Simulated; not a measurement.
## Energy of CoGe along a strain of the cell

System: CoGe (8 atoms in the cell).
Method: Kohn-Sham DFT of a periodic cell, PBEsol, built-in PAW, spin-polarised.

The 5 runs differ only in the geometry, by a strain of the cell at fixed fractional positions. Against run 3, the strain is εxx = η and εyy = η. The structure derives from a Materials Project entry.

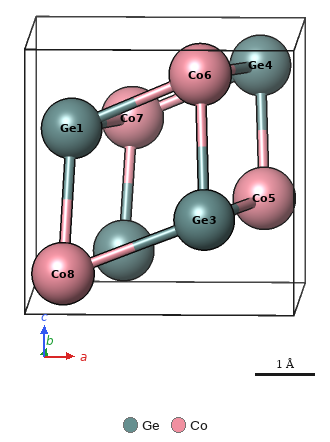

Figure 1. The structure of run 3 (ball-and-stick view of the cell of the calculation, seen at an oblique angle; atoms are numbered from 1 in the order of the input). An atom can appear more than once, as a periodic image.

### Input of run 3
```yaml
crystal:
  lattice:
    - [4.6252694066, 0.0, 0.0]
    - [0.0, 4.6252694066, 0.0]
    - [0.0, 0.0, 4.57947466]
  atoms:
    - { symbol: Ge, position: [0.16019179, 0.33980821, 0.66019179] }
    - { symbol: Ge, position: [0.33980821, 0.66019179, 0.16019179] }
    - { symbol: Ge, position: [0.66019179, 0.16019179, 0.33980821] }
    - { symbol: Ge, position: [0.83980821, 0.83980821, 0.83980821] }
    - { symbol: Co, position: [0.86316938, 0.63683062, 0.36316938], spin: 2.0 }
    - { symbol: Co, position: [0.63683062, 0.36316938, 0.86316938], spin: 2.0 }
    - { symbol: Co, position: [0.36316938, 0.86316938, 0.63683062], spin: 2.0 }
    - { symbol: Co, position: [0.13683062, 0.13683062, 0.13683062], spin: 2.0 }
hamiltonian:
  xc: pbesol
  pseudopotentials: { kind: paw }
magnetization:
  spin_polarized: true
kpoints:
  mp_grid: { grid: [5, 5, 5] }
scf:
  occupations: { method: fermi_dirac, width: 0.05 }
output:
  forces: true
  stress: true
  eigenvalues: true
```

Command:
```bash
dft run input.yaml --threads 4 --pin off --max-ram 11264MiB --backend cpu --events-out ev --progress --plain --runs-dir out
```

Run 4 differs from it as follows:
```diff
-    - [4.6252694066, 0.0, 0.0]
-    - [0.0, 4.6252694066, 0.0]
+    - [4.6710641532, 0.0, 0.0]
+    - [0.0, 4.6710641532, 0.0]
```

### Results, with one run withheld

```tsv
run	strain parameter η (%)	free energy per atom, from the lowest run given (meV)	pressure (GPa)
1	−4.9505	54.21	18.55
2	−0.9901	0.00	−1.23
3	0.0000	5.08	−4.91
4	0.9901	?	?
5	2.9703	54.23	−13.62
```

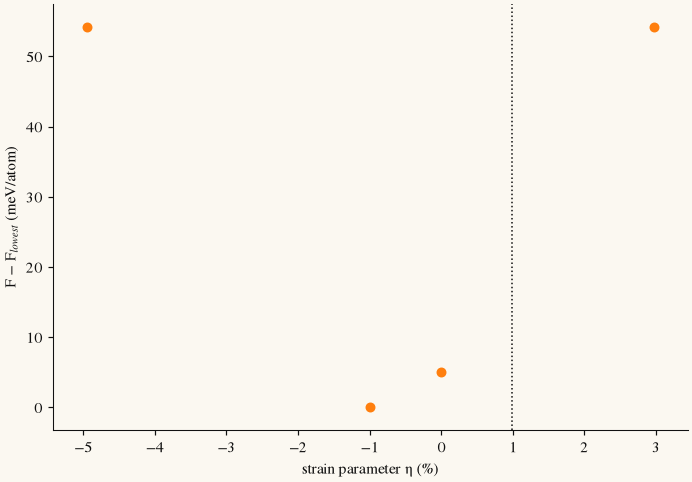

Figure 2. Free energy per atom of the runs given; the dotted line marks run 4.

Estimate the energy of run 4 from the others.

A quadratic polynomial in the coordinate, fitted to the 4 runs given, misses them by at most 0.88 meV per atom. With x = η + 0.7426, it reads F = 1.0441 + 1.7163 x + 3.4058 x² (meV per atom). At run 4 it gives 14.24 meV per atom, and the run itself gives 16.21. The fit has its minimum at η = −0.9946 %. The fit misses that run by 1.97 meV per atom.

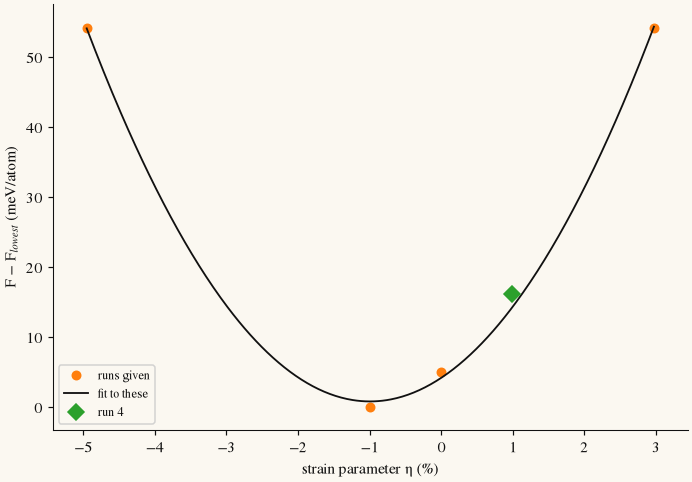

Figure 3. The fit and the withheld run.

### Output, shortened to warnings, some set-up lines, iterations and results (run 4)
```
WARN: the starting moments were not kept: the SCF closed with an absolute magnetisation of 1.6e-6 μB, where they sum to 8 μB in size (4 sites). That is at most 0.1 of that sum. Measured as dr2_m measures the in/out step, that magnetisation stands 8.8e-13 eV from none, at or under the dr2_threshold of 1.0e-7 eV: it is no larger than a step whose dr2_m would equal this threshold. The system may …
Basis set: ecut = 420 eV, 1919 PW (Γ), exchange–correlation on 64×64×64 points (8 copies of the dense FFT grid, shifted against one another)
Symmetry: 4 space group operations
k-points: 27 of 125 (time reversal used)
Initial density: superposition of atomic densities (chi_scale 0.1, normalization cell)
[...]
SCF iter   1: F=—  HF=-37383.488031 eV  |F-HF|=—  |Δ(HF+E_count)|=         —  Δρ=1.53e-1 (↑1.53e-1 ↓1.01e-1)  dr2=2.57e0  dr2_m=1.43e1  M=1.888 μB ∫|m|=2.561 μB  β_m=0.30  …
SCF iter   2: F=—  HF=-37383.626803 eV  |F-HF|=—  |Δ(HF+E_count)|=   1.39e-1  Δρ=1.25e-1 (↑1.13e-1 ↓1.25e-1)  dr2=1.47e0  dr2_m=1.27e1  M=0.754 μB ∫|m|=1.361 μB  β_m=0.65  …
SCF iter   3: F=—  HF=-37387.358728 eV  |F-HF|=—  |Δ(HF+E_count)|=    3.73e0  Δρ=6.91e-2 (↑4.47e-2 ↓6.91e-2)  dr2=1.74e0  dr2_m=2.85e0  M=0.276 μB ∫|m|=0.645 μB  β_m=0.82  …
SCF iter   4: F=—  HF=-37388.481842 eV  |F-HF|=—  |Δ(HF+E_count)|=    1.12e0  Δρ=3.32e-2 (↑8.66e-3 ↓3.32e-2)  dr2=1.65e0  dr2_m=1.56e-1  M=0.108 μB ∫|m|=0.238 μB  β_m=0.79  …
SCF iter   5: F=—  HF=-37388.242740 eV  |F-HF|=—  |Δ(HF+E_count)|=   2.39e-1  Δρ=2.31e-2 (↑2.31e-2 ↓1.11e-2)  dr2=9.03e-2  dr2_m=2.53e-1  M=0.116 μB ∫|m|=0.240 μB  β_m=0.79  …
SCF iter   6: F=—  HF=-37388.161564 eV  |F-HF|=—  |Δ(HF+E_count)|=   8.12e-2  Δρ=9.65e-3 (↑9.65e-3 ↓8.37e-3)  dr2=1.93e-1  dr2_m=7.68e-4  M=0.020 μB ∫|m|=0.044 μB  β_m=0.90  …
SCF iter   7: F=—  HF=-37388.201636 eV  |F-HF|=—  |Δ(HF+E_count)|=   4.01e-2  Δρ=8.08e-3 (↑3.44e-3 ↓8.08e-3)  dr2=2.29e-2  dr2_m=2.97e-2  M=-0.038 μB ∫|m|=0.068 μB  β_m=0.82  …
SCF iter   8: F=—  HF=-37388.207899 eV  |F-HF|=—  |Δ(HF+E_count)|=   6.26e-3  Δρ=2.26e-3 (↑2.26e-3 ↓1.39e-3)  dr2=8.23e-4  dr2_m=2.98e-3  M=-0.015 μB ∫|m|=0.025 μB  β_m=0.91  …
SCF iter   9: F=—  HF=-37388.207582 eV  |F-HF|=—  |Δ(HF+E_count)|=   3.17e-4  Δρ=3.85e-4 (↑2.11e-4 ↓3.85e-4)  dr2=4.94e-5  dr2_m=7.70e-5  M=-0.002 μB ∫|m|=0.005 μB  β_m=0.95  …
SCF iter  10: F=—  HF=-37388.207591 eV  |F-HF|=—  |Δ(HF+E_count)|=   9.22e-6  Δρ=6.09e-5 (↑3.44e-5 ↓6.09e-5)  dr2=7.55e-6  dr2_m=1.89e-7  M=-0.000 μB ∫|m|=0.000 μB  β_m=0.98  …
SCF iter  11: F=—  HF=-37388.207591 eV  |F-HF|=—  |Δ(HF+E_count)|=   4.05e-8  Δρ=1.51e-5 (↑1.35e-5 ↓1.51e-5)  dr2=6.82e-7  dr2_m=6.98e-10  M=0.000 μB ∫|m|=0.000 μB  β_m=0.99  …
SCF iter  12: F=—  HF=-37388.207591 eV  |F-HF|=—  |Δ(HF+E_count)|=   1.24e-7  Δρ=5.23e-6 (↑3.29e-6 ↓5.23e-6)  dr2=5.26e-8  dr2_m=9.00e-10  M=0.000 μB ∫|m|=0.000 μB  β_m=0.93  …
SCF iter  13: F=-37388.207591 eV  HF=-37388.207591 eV  |F-HF|=2.39e-8  |Δ(HF+E_count)|=  8.22e-10  Δρ=2.93e-6 (↑2.93e-6 ↓2.93e-6)  dr2=2.62e-8  dr2_m=5.75e-13  M=0.000 μB …
SCF 1 converged in 13 iterations: F = -37388.207591 eV  dr2 = 2.62e-8
WARN: the starting moments were not kept: the SCF closed with an absolute magnetisation of 1.6e-6 μB, where they sum to 8 μB in size (4 sites). That is at most 0.1 of that sum. Measured as dr2_m measures the in/out step, that magnetisation stands 8.8e-13 eV from none, at or under the dr2_threshold …
SCF converged after 13 iterations
Magnetization: 0.0000 μB (62.0000 up, 62.0000 down)
Absolute magnetization: 0.0000 μB (∫|ρ↑−ρ↓|, with the PAW one-centre terms)
Spin contamination: 0.0000 ħ² per cell (⟨S²⟩ above its minimum at these occupations)
Per-site moments (μB) at R_I (Å): [(5.907700932108671e-10, 0.9826909260151939), (5.907700177665753e-10, 0.9826909260151941), (5.907698363455911e-10, 0.9826909260151941), (5.907697525466235e-10, 0.9826909260151944), (3.042853023159081e-7, 0.9826909260151944), (3.042853021137415e-7, …
Free energy (F): -37388.207591 eV
Harris-Foulkes:  -37388.207591 eV  (|F-HF|=2.39e-8)
Internal energy: -37388.183131 eV  (E = F + TS)
E sigma→0 (E₀):  -37388.195361 eV
Entropy (-TS):   -0.024460 eV (-3.058 meV/atom)
Fermi energy:    16.852250 eV
--- Per-component energies (eV) ---
  E_band       = -1222.480639
  E_kinetic    = 2274.449044
[...]
```

The program warns: some starting moments were not kept.

Cost: 5 timed runs behind this (PBEsol single point; inputs of 8 atoms) took 7 to 17 s of wall time each (median 17 s), on 4 threads of Arm Neoverse V2. The hosts were shared with other jobs. The program was a development build.
